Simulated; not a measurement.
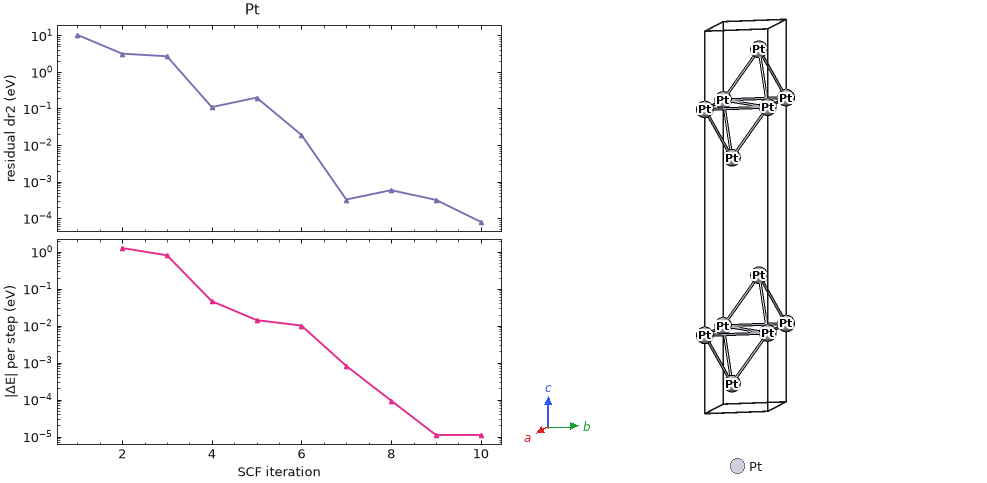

Beside the plot: the structure in its conventional cell.

The plot shows the SCF iterations of a calculation: density residual dr2, step-to-step change of the Harris–Foulkes energy.

Pt (6 atoms in the cell), run with an electronic-structure code.

```
crystal:
  lattice:
    - [1.9579, -1.9579, 0.0]
    - [1.9579, 0.0, -1.9579]
    - [9.5636508076, 9.5636508076, 9.5636508076]
  atoms:
    - { symbol: Pt, position: [0.6666666667, 0.6666666667, 0.0682273767] }
    - { symbol: Pt, position: [0.0, 0.0, 0.7506376262] }
    - { symbol: Pt, position: [0.3333333333, 0.3333333333, 0.2047094266] }
    - { symbol: Pt, position: [0.6666666667, 0.6666666667, 0.4776735264] }
    - { symbol: Pt, position: [0.0, 0.0, 0.3411914765] }
    - { symbol: Pt, position: [0.3333333333, 0.3333333333, 0.6141555763] }
kpoints:
  mp_grid: { grid: [19, 19, 4] }
hamiltonian:
  xc: pbe
  pseudopotentials: { kind: paw_fr }
scf:
  occupations: { method: gaussian, width: 0.15 }
output:
  forces: true
  eigenvalues: true
  stress: true
magnetization:
  noncollinear: true
  spin_orbit: true
accuracy: low
```

Run as:
```bash
dft run input.yaml --threads 2 --pin off --max-ram 5120MiB --backend cpu --events-out ev --progress --plain --runs-dir out
```

### How did this run end?

It was still iterating, at step 10, when the time limit ended it. The residual is still falling at the last step (down to 8 × 10⁻⁵).

The run behind this (6 atoms in its input) was stopped at its time limit after 3.8 min of wall time on 2 threads of Intel Xeon at 2.5 GHz (Skylake/Cascade Lake), with a peak memory of 2.6 GiB. The host was shared, so the time is rough. The program was a development build.
